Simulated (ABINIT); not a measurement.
# ZnS: infrared lines

ZnS (space group F4̄3m, No. 216), a = 5.295 Å. Zone-centre modes computed with LDA in ABINIT (a plane-wave cutoff of 1034 eV and 6 × 6 × 6 k-points), at the computed lattice constants. Each line is drawn with a width of 6 cm⁻¹, chosen for the plot; the lines are those of transverse modes, and the longitudinal ones of polar modes lie higher.

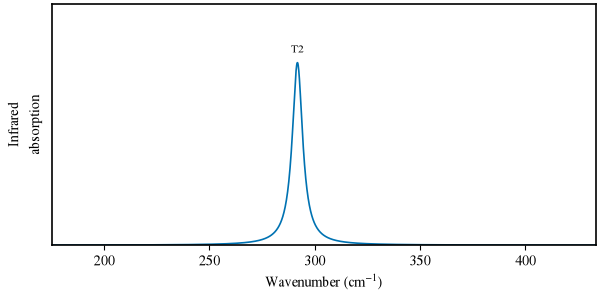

With two atoms in the primitive cell there are 3 optical modes. The two transverse ones lie at 291.8 cm⁻¹; the longitudinal one is lifted by its electric field. The vibrations raise the dielectric constant from 6.21 (electrons alone) to 8.84. By the Lyddane–Sachs–Teller relation the longitudinal partner of the single infrared mode then lies at 348 cm⁻¹.

Measured cost of this study's runs, whether or not they are used above (ABINIT, LDA, ZnS, 2 atoms, k-mesh 6×6×6, cutoff 38 Ha), on shared hosts:

| run | hardware | wall time |
| --- | --- | --- |
| single point | 16 MPI ranks of Arm Neoverse V1 | 7.8 s |
| zone-centre linear response | 16 MPI ranks of Arm Neoverse V1 | 4.3 min |
| zone-centre analysis | 1 thread of Arm Neoverse V1 | 0.51 s |

Each time is that of one step. Some steps read the files of earlier runs, which need not all be listed here.
